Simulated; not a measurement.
# Lattice dynamics of ZnSe (Stilleite, F-43m)

Wanted: phonon frequencies of ZnSe (Stilleite, F-43m) and what follows from them.

Calculated with an electronic-structure code; DFT LDA, scalar-relativistic, plane waves, norm-conserving pseudopotentials.

**1. Starting point**

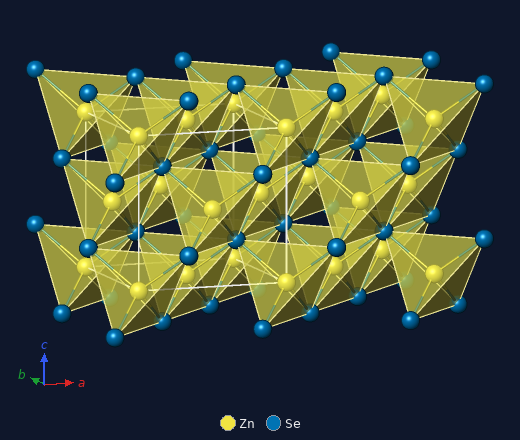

The starting structure, seen slightly off an axis (zinc yellow, selenium blue). 2×1×1 cells are drawn. This picture shows the conventional cell, with its axes. Some periodic images of atoms are drawn too.

**2. Relaxation**

The cell and atoms are relaxed, since residual forces and stress would shift the frequencies.

File input.yaml:

```yaml
crystal:
  lattice:
    - [0.0, 2.8338, 2.8338]
    - [2.8338, 0.0, 2.8338]
    - [2.8338, 2.8338, 0.0]
  atoms:
    - { symbol: Zn, position: [0.0, 0.0, 0.0] }
    - { symbol: Se, position: [0.25, 0.25, 0.25] }
kpoints:
  mp_grid: { grid: [8, 8, 8] }
hamiltonian:
  xc: lda
  pseudopotentials: { kind: nc }
scf:
  occupations: { method: gaussian, width: 0.02 }
output:
  forces: true
  stress: true
  eigenvalues: true
relax:
  adjacent_minimum: "off"
  f_tol: 0.005
  max_steps: 80
  cell: { stress_tol: 0.05 }
```

Started as:

```bash
$ dft run input.yaml --threads 4 --pin off --max-ram 7168MiB --backend cpu --events-out ev --progress --plain --runs-dir out
```

Numbers of over 12 decimals in the logs are rounded to 6 here.

The program printed:

```text
Engine: dft, aarch64-unknown-linux-gnu
Pseudopotentials: kind: nc
Pseudopotential: Zn, nc, valence charge 20, recommended cutoff 1142.878222 eV (normal), Zn.nc.paw (PseudoDojo's, or run here from an input of PseudoDojo's: the run reads no file of this project's for it)
Pseudopotential: Se, nc, valence charge 16, recommended cutoff 1170.089609 eV (normal), Se.nc.paw (PseudoDojo's, or run here from an input of PseudoDojo's: the run reads no file of this project's for it)
Functional definition: SPW92
  exchange = slater_x
  correlation = pw_c
Crystal: 2 atoms, lattice volume = 45.513 Å³
Basis set: ecut = 1170.089609 eV, 4111 PW (Γ)
Bands: 22, of which v1, the nominal top of the filled ones, is band 18 counted from 1 (17 counted from 0)
Symmetry: 24 space group operations
Space group: F-43m (ITA 216), of the structure as read, at distance tolerance 3.6e-5 Å
k-points: 29 of 512 (time reversal used)
Non-local potential: Zn, projectors of the file, l = 0: 2, l = 1: 2, l = 2: 2
Non-local potential: Se, projectors of the file, l = 0: 2, l = 1: 2, l = 2: 2
Initial density: superposition of atomic densities (chi_scale 0.1, normalization cell, long waves kept (reshape's long-wave potential 0.00 eV rms))
Initial wavefunctions: pseudopotential atomic-orbital guess
Functional: x = slater, c = lda
SCF iter   1: F=—  HF=-8985.126598 eV  |F-HF|=—  |Δ(HF+E_count)|=         —  Δρ=9.33e-2  dr2=3.25e0  ethr=3.10e-3  ⟨swp⟩=6.1  Hψ=3017  notcnv=0
preconditioner: auto → none  [insulator: Δε(μ)=0.661 eV  Ē_g=13.183 eV  σ=0.020 eV  W_gap=1.00  n_scr=14 (ndim 8)  ℏωp=23.4 eV  f_vac=0.133  D(μ)=0.00/eV (n_scr^D=0)  ε∞_Penn≈4.1]
SCF iter   2: F=—  HF=-8984.001893 eV  |F-HF|=—  |Δ(HF+E_count)|=    1.12e0  Δρ=3.34e-2  dr2=3.63e-1  ethr=3.10e-3  ⟨swp⟩=3.2  Hψ=1735  notcnv=0
SCF iter   3: F=—  HF=-8983.886713 eV  |F-HF|=—  |Δ(HF+E_count)|=   1.15e-1  Δρ=1.06e-2  dr2=2.26e-2  ethr=1.01e-3  ⟨swp⟩=3.0  Hψ=1222  notcnv=0
SCF iter   4: F=—  HF=-8983.879638 eV  |F-HF|=—  |Δ(HF+E_count)|=   7.07e-3  Δρ=3.15e-3  dr2=2.11e-3  ethr=6.28e-5  ⟨swp⟩=2.1  Hψ=1257  notcnv=0
SCF iter   5: F=—  HF=-8983.878855 eV  |F-HF|=—  |Δ(HF+E_count)|=   7.83e-4  Δρ=7.05e-4  dr2=6.91e-5  ethr=5.85e-6  ⟨swp⟩=2.1  Hψ=1147  notcnv=0
SCF iter   6: F=—  HF=-8983.878621 eV  |F-HF|=—  |Δ(HF+E_count)|=   2.34e-4  Δρ=1.48e-4  dr2=4.98e-6  ethr=1.92e-7  ⟨swp⟩=3.0  Hψ=1172  notcnv=0
SCF iter   7: F=—  HF=-8983.878620 eV  |F-HF|=—  |Δ(HF+E_count)|=   1.52e-6  Δρ=3.19e-5  dr2=2.49e-7  ethr=1.38e-8  ⟨swp⟩=2.0  Hψ=792  notcnv=0
SCF iter   8: F=-8983.878620 eV  HF=-8983.878620 eV  |F-HF|=3.18e-10  |Δ(HF+E_count)|=   7.24e-8  Δρ=1.96e-6  dr2=6.87e-10  ethr=2.78e-10  ⟨swp⟩=6.0  Hψ=2793  notcnv=0
SCF 1 converged in 8 iterations: F = -8983.878620 eV  dr2 = 6.87e-10
relax step   1: F+E_penalty+E_count = -8983.87861956 eV  Δ(F+E_penalty+E_count) = +0.000e0 eV  max|allowed force component| = 3.516e-16 eV/Å  Δτ_max = 0.0000 Å  P = -3.422 GPa  Ω = 45.513 Å³  (8 SCF iters, dr2 threshold 1.00e-7 eV, accepted)
Crystal: 2 atoms, lattice volume = 43.667 Å³
Basis set: ecut = 1170.089609 eV, 3943 PW (Γ)
Initial density: handed on by an earlier stage of this run
Initial wavefunctions: those handed on with the density
iter 1 solved again at ethr=8.58e-6 eV; its pass at ethr=3.10e-3 eV (dr2=3.09e-3 eV) is discarded
SCF iter   1: F=—  HF=-8983.905144 eV  |F-HF|=—  |Δ(HF+E_count)|=         —  Δρ=2.10e-3  dr2=2.45e-3  ethr=8.58e-6  ⟨swp⟩=2.3  Hψ=4078  notcnv=0
preconditioner: auto → none  [insulator: Δε(μ)=1.189 eV  Ē_g=12.108 eV  σ=0.020 eV  W_gap=1.00  n_scr=14 (ndim 8)  ℏωp=23.8 eV  f_vac=0.156  D(μ)=0.00/eV (n_scr^D=0)  ε∞_Penn≈4.9]
SCF iter   2: F=—  HF=-8983.904331 eV  |F-HF|=—  |Δ(HF+E_count)|=   8.12e-4  Δρ=1.22e-3  dr2=3.23e-4  ethr=6.80e-6  ⟨swp⟩=2.2  Hψ=1020  notcnv=0
SCF iter   3: F=—  HF=-8983.904259 eV  |F-HF|=—  |Δ(HF+E_count)|=   7.27e-5  Δρ=3.84e-4  dr2=4.44e-5  ethr=8.97e-7  ⟨swp⟩=2.0  Hψ=1077  notcnv=0
SCF iter   4: F=—  HF=-8983.904043 eV  |F-HF|=—  |Δ(HF+E_count)|=   2.15e-4  Δρ=1.54e-4  dr2=5.32e-6  ethr=1.23e-7  ⟨swp⟩=2.7  Hψ=894  notcnv=0
SCF iter   5: F=-8983.904042 eV  HF=-8983.904042 eV  |F-HF|=2.09e-8  |Δ(HF+E_count)|=   1.39e-6  Δρ=3.64e-5  dr2=1.98e-7  ethr=5.56e-10  ⟨swp⟩=4.9  Hψ=3285  notcnv=0
SCF 2 converged in 5 iterations: F = -8983.904042 eV  dr2 = 1.98e-7
relax step   2: F+E_penalty+E_count = -8983.90404172 eV  Δ(F+E_penalty+E_count) = -2.542e-2 eV  max|allowed force component| = 1.064e-16 eV/Å  Δτ_max = 0.0000 Å  P = -0.871 GPa  Ω = 43.667 Å³  energy of the carried Pulay correction = +1.024e-4 eV  (5 SCF iters, dr2 threshold 2.00e-7 eV, accepted)
Crystal: 2 atoms, lattice volume = 43.070 Å³
Basis set: ecut = 1170.089609 eV, 3839 PW (Γ)
iter 1 solved again at ethr=1.20e-6 eV; its pass at ethr=3.10e-3 eV (dr2=4.33e-4 eV) is discarded
SCF iter   1: F=—  HF=-8983.905847 eV  |F-HF|=—  |Δ(HF+E_count)|=         —  Δρ=7.27e-4  dr2=2.73e-4  ethr=1.20e-6  ⟨swp⟩=2.4  Hψ=3951  notcnv=0
preconditioner: auto → none  [insulator: Δε(μ)=1.252 eV  Ē_g=12.158 eV  σ=0.020 eV  W_gap=1.00  n_scr=14 (ndim 8)  ℏωp=24.0 eV  f_vac=0.155  D(μ)=0.00/eV (n_scr^D=0)  ε∞_Penn≈4.9]
SCF iter   2: F=—  HF=-8983.905756 eV  |F-HF|=—  |Δ(HF+E_count)|=   9.14e-5  Δρ=4.16e-4  dr2=3.78e-5  ethr=7.57e-7  ⟨swp⟩=2.0  Hψ=899  notcnv=0
SCF iter   3: F=—  HF=-8983.905553 eV  |F-HF|=—  |Δ(HF+E_count)|=   2.03e-4  Δρ=1.38e-4  dr2=5.50e-6  ethr=1.05e-7  ⟨swp⟩=2.0  Hψ=1077  notcnv=0
SCF iter   4: F=-8983.905552 eV  HF=-8983.905552 eV  |F-HF|=3.26e-8  |Δ(HF+E_count)|=   1.38e-6  Δρ=2.94e-5  dr2=1.22e-7  ethr=5.56e-10  ⟨swp⟩=5.0  Hψ=3355  notcnv=0
SCF 3 converged in 4 iterations: F = -8983.905552 eV  dr2 = 1.22e-7
relax step   3: F+E_penalty+E_count = -8983.90555194 eV  Δ(F+E_penalty+E_count) = -1.510e-3 eV  max|allowed force component| = 9.483e-17 eV/Å  Δτ_max = 0.0000 Å  P = +0.091 GPa  Ω = 43.070 Å³  energy of the carried Pulay correction = +1.364e-4 eV  (4 SCF iters, dr2 threshold 2.00e-7 eV, accepted)
[...]
relax step   4: F+E_penalty+E_count = -8983.90556417 eV  Δ(F+E_penalty+E_count) = -1.224e-5 eV  max|allowed force component| = 5.089e-17 eV/Å  Δτ_max = 0.0000 Å  P = -0.002 GPa  Ω = 43.125 Å³  energy of the carried Pulay correction = +1.332e-4 eV  (4 SCF iters, dr2 threshold 2.06e-8 eV, accepted)
Initial wavefunctions: pseudopotential atomic-orbital guess (no wavefunctions were taken with the density)
iter 1 solved again at ethr=1.63e-7 eV; its pass at ethr=3.10e-3 eV (dr2=5.87e-5 eV) is discarded
SCF iter   1: F=—  HF=-8983.905269 eV  |F-HF|=—  |Δ(HF+E_count)|=         —  Δρ=3.99e-5  dr2=3.94e-8  ethr=1.63e-7  ⟨swp⟩=4.1  Hψ=5100  notcnv=0
preconditioner: auto → none  [insulator: Δε(μ)=1.249 eV  Ē_g=12.141 eV  σ=0.020 eV  W_gap=1.00  n_scr=14 (ndim 8)  ℏωp=24.0 eV  f_vac=0.157  D(μ)=0.00/eV (n_scr^D=0)  ε∞_Penn≈4.9]
SCF iter   2: F=—  HF=-8983.905454 eV  |F-HF|=—  |Δ(HF+E_count)|=   1.85e-4  Δρ=1.89e-5  dr2=7.17e-9  ethr=1.10e-10  ⟨swp⟩=2.6  Hψ=1219  notcnv=0
SCF iter   3: F=—  HF=-8983.905454 eV  |F-HF|=—  |Δ(HF+E_count)|=   3.87e-9  Δρ=1.91e-6  dr2=8.85e-11  ethr=1.99e-11  ⟨swp⟩=2.0  Hψ=684  notcnv=0
SCF iter   4: F=-8983.905454 eV  HF=-8983.905454 eV  |F-HF|=3.64e-12  |Δ(HF+E_count)|=  5.82e-11  Δρ=1.98e-7  dr2=8.07e-12  ethr=1.00e-12  ⟨swp⟩=7.9  Hψ=3486  notcnv=0
SCF 5 converged in 4 iterations: F = -8983.905454 eV  dr2 = 8.07e-12
relax step   5: F+E_penalty+E_count = -8983.90545385 eV  Δ(F+E_penalty+E_count) = +1.103e-4 eV  max|allowed force component| = 7.401e-17 eV/Å  Δτ_max = 0.0000 Å  P = -0.002 GPa  Ω = 43.125 Å³  stress off target by 1.66e-3 GPa  SCF on the basis re-selected at this cell (its energy is not comparable with the rows above)  (4 SCF iters)
basis re-selected at this cell: Δ(F+E_penalty+E_count) = +1.103e-4 eV, ΔP = +0.000 GPa vs the last step (what re-selecting the basis moved, of the pressure what is left beyond the Pulay correction that the steps carried, after the strain that the cell walked since its last selection, with what the two solves' SCF thresholds leave and, on support functions, any second-order correction that the steps lacked; it is no m [...]
SCF converged after 4 iterations
Free energy (F): -8983.905454 eV
Harris-Foulkes:  -8983.905454 eV  (|F-HF|=3.64e-12)
Internal energy: -8983.905454 eV  (E = F + TS)
E sigma→0 (E₀):  -8983.905454 eV
Fermi energy:    9.540067 eV
--- Per-component energies (eV) ---
  E_band       = -983.097651
  E_kinetic    = 4639.621270
  E_local      = -8464.252877  (includes V_loc(G=0)·N_el)
  E_nonlocal   = -2692.359577
  E_hartree    = 3339.500971
  E_xc         = -1252.564276
  E_vxc        = -1145.108425  (∫ρ·V_xc dr)
  E_ewald      = -4553.850965
  E_smearing   = -0.000000  (= −TS)
  E_closure    = -0.000000  (closes the sum)
  Σ components = -8983.905454   (vs F -8983.905454, Δ=0.00e0)
--- Forces (eV/Å), atoms counted from 1 ---
  atom   1  Zn     0.00000000    -0.00000000    -0.00000000
  atom   2  Se     0.00000000     0.00000000     0.00000000
  max |Σ_I F_I| component: 9.25e-17 eV/Å
--- Stress (GPa, compression-positive) ---
       -0.001659      -0.000000      -0.000000
       -0.000000      -0.001659       0.000000
        0.000000       0.000000      -0.001659
  P = ⅓ Tr σ = -0.0017 GPa (-0.017 kbar)
--- Band table (eV; the first three rows and the last of 29) ---
  k-point 0: bands = [... 14 lower, 2.4732, 8.9152, 8.9152, 8.9152, 10.1646, 14.6175, 14.6175, 14.6175]
  k-point 1: bands = [... 14 lower, 2.4714, 7.5007, 8.7457, 8.7457, 11.1912, 14.5712, 14.8910, 14.8910]
  k-point 2: bands = [... 14 lower, 2.4729, 5.6615, 8.3875, 8.3875, 11.6109, 15.2877, 15.2877, 15.4774]
  k-point 28: bands = [... 14 lower, 2.8186, 3.9001, 5.8922, 5.9594, 14.2674, 14.6104, 15.8515, 16.4819]
--- Relaxed structure (4 steps of the walk, 4 accepted, 1 SCFs on fresh bases) ---
  F+E_penalty+E_count = -8983.90545385 eV   max|allowed force component| = 7.401e-17 eV/Å   (the final SCF, on the basis selected at the relaxed cell)
  cell:  # Å, volume = 43.1254 Å³
    - [0, 2.783349, 2.783349]
    - [2.783349, 0, 2.783349]
    - [2.783349, 2.783349, 0]
  atoms:
    - { symbol: Zn, position: [0, 0, 0] }
    - { symbol: Se, position: [0.25, 0.25, 0.25] }
```

It took 27 s on 4 threads of Arm Neoverse N1, shared host; peak memory 0.42 GiB; 83 s of CPU time.

The steps of the relaxation:

```tsv
step	energy less that of the first step (eV)	largest force component (eV/Å)	pressure (GPa)	volume (Å³)
1	0.0000	0.0000	-3.42	45.51
2	-0.0254	0.0000	-0.87	43.67
3	-0.0269	0.0000	0.09	43.07
4	-0.0269	0.0000	0.00	43.13
5*	-0.0268	0.0000	0.00	43.13
```

Relaxation steps marked * repeat the geometry before them on a plane-wave basis chosen anew for their cell, so energy and pressure can jump there.

The run keeps the 24 symmetry operations that it works with, so distortions that break them were not tested.

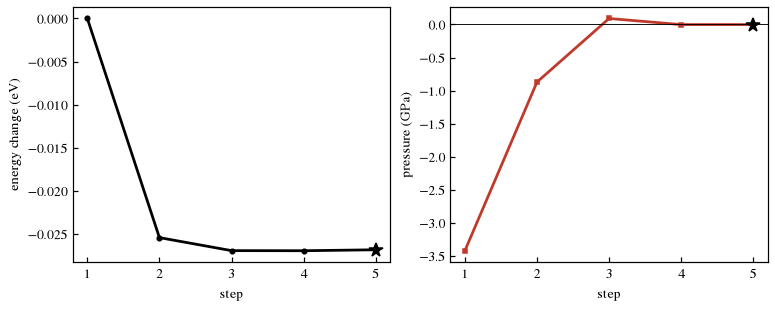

Energy and pressure along the relaxation. Stars mark steps on a basis chosen anew.

```tsv
conventional cell, symmetrised	before	after	change
a (Å)	5.668	5.567	-1.8 %
b (Å)	5.668	5.567	-1.8 %
c (Å)	5.668	5.567	-1.8 %
volume (Å³/atom)	22.76	21.56	-5.2 %
```

The relaxed structure:

```xyz
2
Lattice="0.0000 2.7833 2.7833 2.7833 0.0000 2.7833 2.7833 2.7833 0.0000" Properties=species:S:1:pos:R:3 pbc="T T T"
Zn    0.0000    0.0000    0.0000
Se    1.3917    1.3917    1.3917
```

Numbers from this step:

```
pressure           : -0.001659 GPa
gap on the k-mesh  : 1.249 eV
volume per atom    : 21.56 Å³
direct gap on mesh : 1.249 eV
```

In this step the volume went from 22.76 to 21.56 Å³/atom.

**3. Tight relaxation**

Phonons need a cell at rest on their own settings, so the relaxation is repeated with tight tolerances on forces and stress on the k mesh and occupations of the first response run.

input.yaml, the sections that differ from step 2:

```yaml
crystal:
  lattice:
    - [0.0, 2.7833494746, 2.7833494746]
    - [2.7833494746, 0.0, 2.7833494746]
    - [2.7833494746, 2.7833494746, 0.0]
  atoms:
    - { symbol: Zn, position: [0.0, 0.0, 0.0] }
    - { symbol: Se, position: [0.25, 0.25, 0.25] }
scf:
  occupations: { method: fixed }
relax:
  adjacent_minimum: "off"
  f_tol: 0.001
  max_steps: 60
  cell: { stress_tol: 0.01 }
# kpoints, hamiltonian, output: as in step 2
```

The program printed:

```text
[...]
Crystal: 2 atoms, lattice volume = 43.125 Å³
Basis set: ecut = 1170.089609 eV, 3839 PW (Γ)
Bands: 22, of which v1, the nominal top of the filled ones, is band 18 counted from 1 (17 counted from 0)
Symmetry: 24 space group operations
[...]
k-points: 29 of 512 (time reversal used)
[...]
k-point 28: bands = [... 14 lower, 2.8186, 3.9001, 5.8922, 5.9594, 14.2674, 14.6104, 15.8515, 16.4819]
--- Relaxed structure (1 steps of the walk, 1 accepted, 1 SCFs on fresh bases) ---
[...]
cell:  # Å, volume = 43.1254 Å³
    - [0.0, 2.7833494746, 2.7833494746]
    - [2.7833494746, 0.0, 2.7833494746]
    - [2.7833494746, 2.7833494746, 0.0]
  atoms:
    - { symbol: Zn, position: [0.0, 0.0, 0.0] }
    - { symbol: Se, position: [0.25, 0.25, 0.25] }
[key lines of the parts left out:]
SCF converged after 6 iterations
Free energy (F): -8983.905454 eV
Fermi energy:    8.915197 eV
P = ⅓ Tr σ = -0.0017 GPa (-0.017 kbar)
```

Elapsed: 11 s, on 4 threads; peak memory 0.4 GiB; 37 s of CPU time.

Little changed from the start: no atom moved by 0.005 Å and no cell edge by 0.1 %.

This step gave:

```
pressure : -0.001654 GPa
```

The forces vanish by symmetry and the pressure is -0.002 GPa, within the tolerances set. The cell now holds 21.56 Å³/atom.

(Part 1 of 3 ends here.)

[Logs are printed without paths, hosts, clocks, repeated set-up lines and the standing remarks that a program may print on its own settings, such as how far it seeks lower states.]

[Hosts, paths, dates, database ids (printed as entryN), source tags and the programs' standing remarks are cut or masked in the printed files.]
